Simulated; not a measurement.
# Phonon branches of LuN

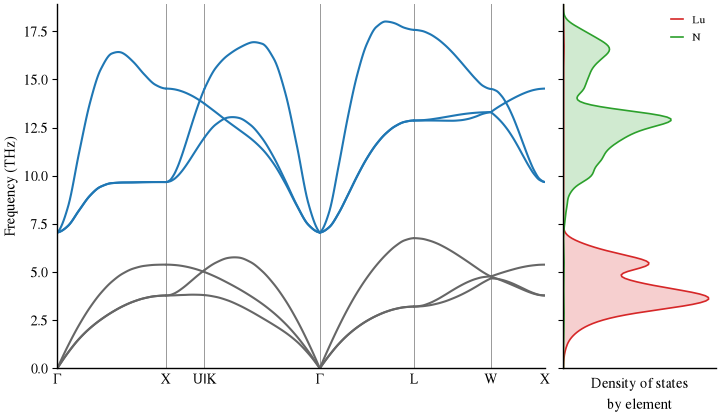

LuN in the cubic space group Fm3̄m; a = 4.702 Å. Frequencies computed with PBEsol by linear response on a 4 × 4 × 4 mesh of wavevectors, at the computed lattice constants. Acoustic and optical branches have colours of their own. The density of states beside it is slightly smoothed.

Six branches are drawn, three for each of the two atoms of the primitive cell. On the lines shown the spectrum ends at 18.01 THz, between L and Γ, about 30 % of the way from L. In the lowest 30 % of the frequency range Lu has 99 % of the density of states, in the highest quarter N has 99 %. Half of the modes lie below 7.14 THz, and the density of states is highest near 3.60 THz. The zero-point energy comes to 54 meV per atom.

Run time: 7.1 min on 4 threads of Arm Neoverse V2, shared host (DFPT phonons, PBEsol, LuN, 2 atoms, k-mesh 16×16×16, cutoff 420 eV, q-mesh 4×4×4).
